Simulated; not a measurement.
# AlP (triplet): from Hartree-Fock to the top rungs at distance Al1–P2 = 2.640 Å, 6-31G

Aim: climb from Hartree-Fock through coupled cluster and multireference methods for AlP (triplet) at one geometry and basis, and see what each rung misses.

Method: 6-31G, core rule «outside noble gas», up to 10 orbitals frozen; program: unnamed code, Gaussian basis.

To be run: UHF; CCSD(T) on ROHF; CCSD(T) on UHF; BCCD(T) on ROHF; CISD; CCSDT(Q) on ROHF; CCSDT(Q) on UHF; CISDTQ; CCSDTQ on ROHF; CCSDTQ on UHF; CASSCF and MRCISD+Q, 4 electrons in 4 orbitals; CASSCF and NEVPT2, 4 electrons in 4 orbitals; CASSCF and MRCISD+Q, 8 electrons in 8 orbitals; CASSCF and NEVPT2, 8 electrons in 8 orbitals; Full CI.

19 further runs of the same task are left out: 1 for a known fault of the program, 11 that didn't finish, 7 set aside as unsound or not needed.

## Step 1: What is computed

The geometry derives from a PBE0/def2-TZVP stationary point (not a proven minimum). One bond is set to the value named and the two fragments are kept rigid.

2 atoms, charge 0, spin multiplicity 3.

Atoms are counted from 1 here; the program's logs count them from 0.

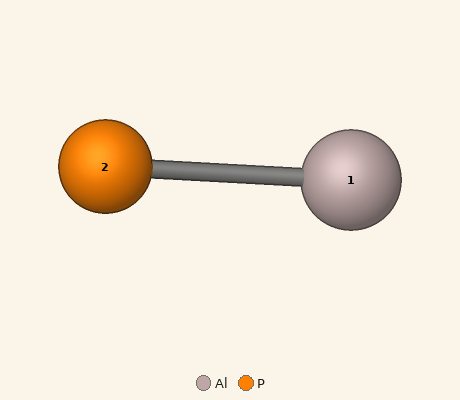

The geometry (aluminium light grey, phosphorus orange); atoms are numbered from 1 in the order of the file.

In the tables R marks a restricted open-shell determinant and U an unrestricted one; 'pair' is the active space of 4 electrons in 4 orbitals; 'valence' is the active space of 8 electrons in 8 orbitals; energies count from the table's Hartree-Fock row.

## Step 2: UHF

in.yaml

```yaml
crystal:
  periodic: [false, false, false]
  atoms:
    - {symbol: Al, position_ang: [0.000000, 0.000000, 0.000000]}
    - {symbol: P, position_ang: [0.000000, 0.000000, 2.640000]}
basis:
  gaussian: {orbitals: 6-31G}
magnetization: {spin_polarized: true, initial_magnetization: 2}
hamiltonian: {xc: hf}
output: {orbitals: {seedname: orbitals}}
```

Run with:

```sh
$ dft run in.yaml --threads 1 --pin off --events-out ev --progress --plain --max-ram 2393MiB
```

Log:

```text
Functional definition: HF
  name "HF"
  cite "Fock, Z. Phys. 61, 126 (1930) doi:10.1007/BF01340294"
  parent pbe
  exchange = exact_x
  correlation = 0
278 factors; integrals over basis functions are off by at most 1.1e-4 eV
mean field evaluation 1: about -15850.3431 eV, gradient 9.0e0 eV
mean field evaluation 2: about -15850.3450 eV, gradient 9.0e0 eV
mean field evaluation 4: about -15851.6359 eV, gradient 1.3e0 eV
mean field evaluation 8: about -15851.7153 eV, gradient 2.6e-1 eV
mean field evaluation 16: about -15851.8476 eV, gradient 4.8e-1 eV
mean field evaluation 32: about -15852.3423 eV, gradient 2.5e-5 eV
mean field evaluation 64: about -15851.9363 eV, gradient 2.4e0 eV
mean field evaluation 96: about -15843.9484 eV, gradient 8.8e0 eV
mean field evaluation 128: about -15850.8909 eV, gradient 3.5e0 eV
mean field evaluation 160: about -15842.1910 eV, gradient 1.1e1 eV
mean field -15852.34230737 eV, -582.5628346925 hartree, gradient 6.1e-6 eV, S^2 2.040317; 3 other end points of the search recorded, 0 dependent functions left out
reference -15852.34230737 eV, -582.5628346925 hartree; 15, 13 occupied and 11, 13 virtual orbitals, 278 factors
Total energy: -15852.34230737 eV, -582.5628346925 hartree
```

It took 0.48 s on 1 thread of Arm Neoverse V1, shared host.

From the report: ⟨S²⟩ of the determinant 2.040 (pure triplet: 2.00).

## Step 3: CCSD(T) on ROHF

in.yaml

```yaml
crystal:
  periodic: [false, false, false]
  atoms:
    - {symbol: Al, position_ang: [0.000000, 0.000000, 0.000000]}
    - {symbol: P, position_ang: [0.000000, 0.000000, 2.640000]}
basis:
  gaussian: {orbitals: 6-31G}
magnetization: {spin_polarized: false, initial_magnetization: 2}
correlation: {method: ccsd_t, electrons: outside_noble_gas}
```

Same command.

Log, cut to the lines that bear on the results:

```text
Functional definition: HF
  name "HF"
  cite "Fock, Z. Phys. 61, 126 (1930) doi:10.1007/BF01340294"
  parent pbe
[...]
278 factors; integrals over basis functions are off by at most 1.1e-4 eV
[...]
mean field -15852.27756693 eV, -582.5604555249 hartree, gradient 1.9e-6 eV, S^2 2.000000; 14 other end points of the search recorded, 0 dependent functions left out
[...]
determinant -15852.27756693 eV, -582.5604555249 hartree, with singles and doubles -15854.24867823 eV, -582.6328925291 hartree
determinant -15851.53734769 eV, -582.5332529698 hartree, with singles and doubles -15853.85552106 eV, -582.6184442697 hartree
determinant -15849.00620322 eV, -582.4402351261 hartree, with singles and doubles -15851.18875505 eV, -582.5204424264 hartree
determinant -15848.86756975 eV, -582.4351404399 hartree, with singles and doubles -15850.81902113 eV, -582.5068549554 hartree
determinant -15848.82977502 eV, -582.4337515092 hartree, with singles and doubles -15850.86525791 eV, -582.5085541257 hartree
determinant -15847.04052943 eV, -582.3679979466 hartree, with singles and doubles -15850.46570426 eV, -582.4938708002 hartree
determinant -15852.27756693 eV, -582.5604555249 hartree, with singles and doubles -15854.24903327 eV, -582.6329055767 hartree
determinant -15851.53734769 eV, -582.5332529698 hartree, with singles and doubles -15853.85413921 eV, -582.6183934878 hartree
[...]
10 core orbitals not correlated: weight in the atoms' cores, before any rotation towards them, 1.000 or more for the frozen orbitals, at most 0.000 for the correlated occupied ones
reference -15852.27756693 eV, -582.5604555249 hartree; 5, 3 occupied and 11, 13 virtual orbitals, 278 factors
second order -1.34232607 eV of doubles, -0.02317557 eV of singles
cycle   1  -1.97146283 eV  change    3.5e-6 eV  update   2.6e-6
perturbative correction -0.03934091 eV, -0.0014457519 hartree
Total energy: -15854.28837067 eV, -582.6343511993 hartree
```

It took 1.7 s on 1 thread of Arm Neoverse V1, shared host.

From the report: correlation -2.0108 eV; T1 0.028; largest double amplitude 0.09.

## Step 4: CCSD(T) on UHF

in.yaml, as its differences from that of step 3:

```diff
@@ -7,3 +7,3 @@
   gaussian: {orbitals: 6-31G}
-magnetization: {spin_polarized: false, initial_magnetization: 2}
+magnetization: {spin_polarized: true, initial_magnetization: 2}
 correlation: {method: ccsd_t, electrons: outside_noble_gas}
```

The command is unchanged.

Log, cut to the lines that bear on the results:

```text
Functional definition: HF
  name "HF"
  cite "Fock, Z. Phys. 61, 126 (1930) doi:10.1007/BF01340294"
  parent pbe
[...]
278 factors; integrals over basis functions are off by at most 1.1e-4 eV
[...]
mean field -15852.34230737 eV, -582.5628346925 hartree, gradient 2.2e-8 eV, S^2 2.040317; 19 other end points of the search recorded, 0 dependent functions left out
determinant -15852.34230737 eV, -582.5628346925 hartree, with singles and doubles -15854.25064762 eV, -582.6329649028 hartree
determinant -15851.79547360 eV, -582.5427389218 hartree, with singles and doubles -15853.85806941 eV, -582.6185379197 hartree
determinant -15850.37611071 eV, -582.4905782979 hartree, with singles and doubles -15852.06653769 eV, -582.5527003436 hartree
determinant -15850.23051934 eV, -582.4852279137 hartree, with singles and doubles -15852.04025389 eV, -582.5517344318 hartree
[...]
determinant -15849.02384965 eV, -582.4408836206 hartree, with singles and doubles -15850.82001495 eV, -582.5068914778 hartree
determinant -15848.94834563 eV, -582.4381088987 hartree, with singles and doubles -15850.84932948 eV, -582.5079687670 hartree
determinant -15852.34230737 eV, -582.5628346925 hartree, with singles and doubles -15854.25127305 eV, -582.6329878872 hartree
determinant -15851.79547360 eV, -582.5427389218 hartree, with singles and doubles -15853.87989515 eV, -582.6193400011 hartree
10 core orbitals not correlated: weight in the atoms' cores, before any rotation towards them, 1.000 or more for the frozen orbitals, at most 0.000 for the correlated occupied ones
reference -15852.34230737 eV, -582.5628346925 hartree; 5, 3 occupied and 11, 13 virtual orbitals, 278 factors
second order -1.31066166 eV of doubles, -0.00000000 eV of singles
cycle   1  -1.90896137 eV  change    4.3e-6 eV  update   3.0e-6
perturbative correction -0.03707446 eV, -0.0013624613 hartree
Total energy: -15854.28834321 eV, -582.6343501904 hartree
```

Run time: 4 s. Hardware: 1 thread of Arm Neoverse V1, shared host.

From the report: ⟨S²⟩ of the determinant 2.040 (pure triplet: 2.00); correlation -1.9460 eV; T1 0.025; largest double amplitude 0.09.

## Step 5: BCCD(T) on ROHF

in.yaml

```yaml
crystal:
  periodic: [false, false, false]
  atoms:
    - {symbol: Al, position_ang: [0.000000, 0.000000, 0.000000]}
    - {symbol: P, position_ang: [0.000000, 0.000000, 2.640000]}
basis:
  gaussian: {orbitals: 6-31G}
magnetization: {spin_polarized: false, initial_magnetization: 2}
correlation: {method: bccd_t, electrons: outside_noble_gas}
```

Same command.

Log, cut to the lines that bear on the results:

```text
Functional definition: HF
  name "HF"
  cite "Fock, Z. Phys. 61, 126 (1930) doi:10.1007/BF01340294"
  parent pbe
[...]
278 factors; integrals over basis functions are off by at most 1.1e-4 eV
[...]
mean field -15852.27756693 eV, -582.5604555249 hartree, gradient 1.9e-6 eV, S^2 2.000000; 14 other end points of the search recorded, 0 dependent functions left out
[...]
determinant -15852.27756693 eV, -582.5604555249 hartree, with singles and doubles -15854.24867823 eV, -582.6328925291 hartree
determinant -15851.53734769 eV, -582.5332529698 hartree, with singles and doubles -15853.85552106 eV, -582.6184442697 hartree
determinant -15849.00620322 eV, -582.4402351261 hartree, with singles and doubles -15851.18875505 eV, -582.5204424264 hartree
determinant -15848.86756975 eV, -582.4351404399 hartree, with singles and doubles -15850.81902113 eV, -582.5068549554 hartree
determinant -15848.82977502 eV, -582.4337515092 hartree, with singles and doubles -15850.86525791 eV, -582.5085541257 hartree
determinant -15847.04052943 eV, -582.3679979466 hartree, with singles and doubles -15850.46570426 eV, -582.4938708002 hartree
determinant -15852.27756693 eV, -582.5604555249 hartree, with singles and doubles -15854.24903327 eV, -582.6329055767 hartree
determinant -15851.53734769 eV, -582.5332529698 hartree, with singles and doubles -15853.85413921 eV, -582.6183934878 hartree
[...]
10 core orbitals not correlated: weight in the atoms' cores, before any rotation towards them, 1.000 or more for the frozen orbitals, at most 0.000 for the correlated occupied ones
reference -15852.27756693 eV, -582.5604555249 hartree; 5, 3 occupied and 11, 13 virtual orbitals, 278 factors
second order -1.34232607 eV of doubles, -0.02317557 eV of singles
cycle   1  -1.96851398 eV  change    3.0e-3 eV  update   9.0e-3
[...]
cycle  10  -1.96441315 eV  change    2.4e-6 eV  update   4.2e-6
perturbative correction -0.04568855 eV, -0.0016790233 hartree
Total energy: -15854.28766863 eV, -582.6343254000 hartree
```

Wall time 2.4 s (1 thread of Arm Neoverse V1, shared host).

From the report: correlation -2.0101 eV; largest double amplitude 0.08.

## Step 6: CISD

in.yaml, as its differences from that of step 5:

```diff
@@ -8,2 +8,2 @@
 magnetization: {spin_polarized: false, initial_magnetization: 2}
-correlation: {method: bccd_t, electrons: outside_noble_gas}
+correlation: {active_space: {ras: {orbitals: [3, 2, 11], electrons: 8, max_holes: 2, max_particles: 2}, fixed_orbitals: true}}
```

Same command.

Log:

```text
Functional definition: HF
  name "HF"
  cite "Fock, Z. Phys. 61, 126 (1930) doi:10.1007/BF01340294"
  parent pbe
  exchange = exact_x
  correlation = 0
278 factors; integrals over basis functions are off by at most 1.1e-4 eV
mean field evaluation 1: about -15850.3601 eV, gradient 9.8e0 eV
mean field evaluation 2: about -15850.3616 eV, gradient 9.8e0 eV
mean field evaluation 4: about -15851.4454 eV, gradient 1.2e0 eV
mean field evaluation 8: about -15851.5365 eV, gradient 1.3e-1 eV
mean field evaluation 16: about -15851.5970 eV, gradient 4.8e-1 eV
mean field evaluation 32: about -15847.0388 eV, gradient 2.5e-1 eV
mean field evaluation 64: about -15851.8689 eV, gradient 1.8e0 eV
mean field evaluation 96: about -15851.5373 eV, gradient 2.5e-3 eV
mean field -15852.27756693 eV, -582.5604555249 hartree, gradient 1.9e-6 eV, S^2 2.000000; 10 other end points of the search recorded, 0 dependent functions left out
reference -15852.27756693 eV, -582.5604555249 hartree; 15, 13 occupied and 11, 13 virtual orbitals, 278 factors
state -15854.15810573 eV, -582.6295640514 hartree
Total energy: -15854.15810573 eV, -582.6295640514 hartree
```

It took 1.1 s on 1 thread of Arm Neoverse V1, shared host.

From the report: 2,750 determinants.

## Step 7: CCSDT(Q) on ROHF

in.yaml, as its differences from that of step 6:

```diff
@@ -8,2 +8,2 @@
 magnetization: {spin_polarized: false, initial_magnetization: 2}
-correlation: {active_space: {ras: {orbitals: [3, 2, 11], electrons: 8, max_holes: 2, max_particles: 2}, fixed_orbitals: true}}
+correlation: {method: ccsdt_q, electrons: outside_noble_gas}
```

Launched as before.

Log, cut to the lines that bear on the results:

```text
Functional definition: HF
  name "HF"
  cite "Fock, Z. Phys. 61, 126 (1930) doi:10.1007/BF01340294"
  parent pbe
[...]
494 factors; integrals over basis functions are off by at most 9.7e-8 eV
[...]
mean field -15852.27759101 eV, -582.5604564101 hartree, gradient 9.5e-7 eV, S^2 2.000000; 14 other end points of the search recorded, 0 dependent functions left out
[...]
determinant -15852.27759101 eV, -582.5604564101 hartree, with singles and doubles -15854.24870134 eV, -582.6328933786 hartree
determinant -15851.53739832 eV, -582.5332548302 hartree, with singles and doubles -15853.85556371 eV, -582.6184458373 hartree
determinant -15849.00630151 eV, -582.4402387382 hartree, with singles and doubles -15851.18837538 eV, -582.5204284739 hartree
determinant -15848.86765407 eV, -582.4351435388 hartree, with singles and doubles -15850.81909222 eV, -582.5068575681 hartree
determinant -15848.82988063 eV, -582.4337553904 hartree, with singles and doubles -15850.86536065 eV, -582.5085579016 hartree
determinant -15847.04065908 eV, -582.3680027112 hartree, with singles and doubles -15850.46582414 eV, -582.4938752054 hartree
determinant -15852.27759101 eV, -582.5604564101 hartree, with singles and doubles -15854.24905660 eV, -582.6329064342 hartree
determinant -15851.53739832 eV, -582.5332548302 hartree, with singles and doubles -15853.85418285 eV, -582.6183950914 hartree
10 core orbitals not correlated: weight in the atoms' cores, before any rotation towards them, 1.000 or more for the frozen orbitals, at most 0.000 for the correlated occupied ones
reference -15852.27759101 eV, -582.5604564101 hartree; 5, 3 occupied and 11, 13 virtual orbitals, 494 factors
second order -1.34235735 eV of doubles, -0.02317407 eV of singles
cycle   1  -1.72320830 eV  change   -3.6e-1 eV  update   8.4e-2
[...]
cycle  18  -2.02536918 eV  change   -5.1e-7 eV  update   6.4e-7
perturbative correction -0.00252933 eV, -0.0000929512 hartree
Total energy: -15854.30548952 eV, -582.6349803057 hartree
```

Run time: 4.9 s. Hardware: 1 thread of Arm Neoverse V1, shared host.

From the report: correlation -2.0279 eV; T1 0.028; largest double amplitude 0.09.

## Step 8: CCSDT(Q) on UHF

in.yaml, as its differences from that of step 7:

```diff
@@ -7,3 +7,3 @@
   gaussian: {orbitals: 6-31G}
-magnetization: {spin_polarized: false, initial_magnetization: 2}
+magnetization: {spin_polarized: true, initial_magnetization: 2}
 correlation: {method: ccsdt_q, electrons: outside_noble_gas}
```

Launched as before.

Log, cut to the lines that bear on the results:

```text
Functional definition: HF
  name "HF"
  cite "Fock, Z. Phys. 61, 126 (1930) doi:10.1007/BF01340294"
  parent pbe
[...]
494 factors; integrals over basis functions are off by at most 9.7e-8 eV
[...]
mean field -15852.34232838 eV, -582.5628354643 hartree, gradient 1.7e-6 eV, S^2 2.040318; 19 other end points of the search recorded, 0 dependent functions left out
determinant -15852.34232838 eV, -582.5628354643 hartree, with singles and doubles -15854.25067090 eV, -582.6329657586 hartree
determinant -15851.79550921 eV, -582.5427402307 hartree, with singles and doubles -15853.85811305 eV, -582.6185395236 hartree
determinant -15850.37619539 eV, -582.4905814096 hartree, with singles and doubles -15852.06661828 eV, -582.5527033049 hartree
determinant -15850.23060988 eV, -582.4852312409 hartree, with singles and doubles -15852.04033686 eV, -582.5517374809 hartree
[...]
determinant -15848.94845713 eV, -582.4381129965 hartree, with singles and doubles -15850.84941728 eV, -582.5079719933 hartree
determinant -15852.34232838 eV, -582.5628354643 hartree, with singles and doubles -15854.25129660 eV, -582.6329887526 hartree
determinant -15851.79550921 eV, -582.5427402307 hartree, with singles and doubles -15853.87993963 eV, -582.6193416357 hartree
10 core orbitals not correlated: weight in the atoms' cores, before any rotation towards them, 1.000 or more for the frozen orbitals, at most 0.000 for the correlated occupied ones
reference -15852.34232838 eV, -582.5628354643 hartree; 5, 3 occupied and 11, 13 virtual orbitals, 494 factors
second order -1.31069131 eV of doubles, -0.00000000 eV of singles
cycle   1  -1.65956940 eV  change   -3.5e-1 eV  update   8.1e-2
[...]
cycle  18  -1.96096318 eV  change   -2.7e-7 eV  update   7.2e-7
perturbative correction -0.00285822 eV, -0.0001050375 hartree
Total energy: -15854.30614977 eV, -582.6350045695 hartree
```

Wall time 7.5 s (1 thread of Arm Neoverse V1, shared host).

From the report: ⟨S²⟩ of the determinant 2.040 (pure triplet: 2.00); correlation -1.9638 eV; T1 0.025; largest double amplitude 0.09.

## Step 9: CISDTQ

in.yaml

```yaml
crystal:
  periodic: [false, false, false]
  atoms:
    - {symbol: Al, position_ang: [0.000000, 0.000000, 0.000000]}
    - {symbol: P, position_ang: [0.000000, 0.000000, 2.640000]}
basis:
  gaussian: {orbitals: 6-31G}
magnetization: {spin_polarized: false, initial_magnetization: 2}
correlation: {active_space: {ras: {orbitals: [3, 2, 11], electrons: 8, max_holes: 4, max_particles: 4}, fixed_orbitals: true}}
```

The command is unchanged.

Log:

```text
Functional definition: HF
  name "HF"
  cite "Fock, Z. Phys. 61, 126 (1930) doi:10.1007/BF01340294"
  parent pbe
  exchange = exact_x
  correlation = 0
278 factors; integrals over basis functions are off by at most 1.1e-4 eV
mean field evaluation 1: about -15850.3601 eV, gradient 9.8e0 eV
mean field evaluation 2: about -15850.3616 eV, gradient 9.8e0 eV
mean field evaluation 4: about -15851.4454 eV, gradient 1.2e0 eV
mean field evaluation 8: about -15851.5365 eV, gradient 1.3e-1 eV
mean field evaluation 16: about -15851.5970 eV, gradient 4.8e-1 eV
mean field evaluation 32: about -15847.0388 eV, gradient 2.5e-1 eV
mean field evaluation 64: about -15851.8689 eV, gradient 1.8e0 eV
mean field evaluation 96: about -15851.5373 eV, gradient 2.5e-3 eV
mean field -15852.27756693 eV, -582.5604555249 hartree, gradient 1.9e-6 eV, S^2 2.000000; 10 other end points of the search recorded, 0 dependent functions left out
reference -15852.27756693 eV, -582.5604555249 hartree; 15, 13 occupied and 11, 13 virtual orbitals, 278 factors
state -15854.30275038 eV, -582.6348796442 hartree
Total energy: -15854.30275038 eV, -582.6348796442 hartree
```

Wall time 3.2 s (1 thread of Arm Neoverse V1, shared host).

From the report: 142,604 determinants.

## Step 10: CCSDTQ on ROHF

in.yaml, as its differences from that of step 9:

```diff
@@ -8,2 +8,2 @@
 magnetization: {spin_polarized: false, initial_magnetization: 2}
-correlation: {active_space: {ras: {orbitals: [3, 2, 11], electrons: 8, max_holes: 4, max_particles: 4}, fixed_orbitals: true}}
+correlation: {method: ccsdtq, electrons: outside_noble_gas}
```

The command is unchanged.

Log, cut to the lines that bear on the results:

```text
Functional definition: HF
  name "HF"
  cite "Fock, Z. Phys. 61, 126 (1930) doi:10.1007/BF01340294"
  parent pbe
[...]
494 factors; integrals over basis functions are off by at most 9.7e-8 eV
[...]
mean field -15852.27759101 eV, -582.5604564101 hartree, gradient 9.5e-7 eV, S^2 2.000000; 14 other end points of the search recorded, 0 dependent functions left out
[...]
determinant -15852.27759101 eV, -582.5604564101 hartree, with singles and doubles -15854.24870134 eV, -582.6328933786 hartree
determinant -15851.53739832 eV, -582.5332548302 hartree, with singles and doubles -15853.85556371 eV, -582.6184458373 hartree
determinant -15849.00630151 eV, -582.4402387382 hartree, with singles and doubles -15851.18837538 eV, -582.5204284739 hartree
determinant -15848.86765407 eV, -582.4351435388 hartree, with singles and doubles -15850.81909222 eV, -582.5068575681 hartree
determinant -15848.82988063 eV, -582.4337553904 hartree, with singles and doubles -15850.86536065 eV, -582.5085579016 hartree
determinant -15847.04065908 eV, -582.3680027112 hartree, with singles and doubles -15850.46582414 eV, -582.4938752054 hartree
determinant -15852.27759101 eV, -582.5604564101 hartree, with singles and doubles -15854.24905660 eV, -582.6329064342 hartree
determinant -15851.53739832 eV, -582.5332548302 hartree, with singles and doubles -15853.85418285 eV, -582.6183950914 hartree
10 core orbitals not correlated: weight in the atoms' cores, before any rotation towards them, 1.000 or more for the frozen orbitals, at most 0.000 for the correlated occupied ones
reference -15852.27759101 eV, -582.5604564101 hartree; 5, 3 occupied and 11, 13 virtual orbitals, 494 factors
second order -1.34235735 eV of doubles, -0.02317407 eV of singles
cycle   1  -1.72320830 eV  change   -3.6e-1 eV  update   8.4e-2
[...]
cycle  21  -2.02861258 eV  change   -2.2e-7 eV  update   6.2e-7
Total energy: -15854.30620359 eV, -582.6350065474 hartree
```

Wall time 21 s (1 thread of Arm Neoverse V1, shared host).

From the report: correlation -2.0286 eV; T1 0.028; largest double amplitude 0.09.

(Part 1 of 2 ends here.)
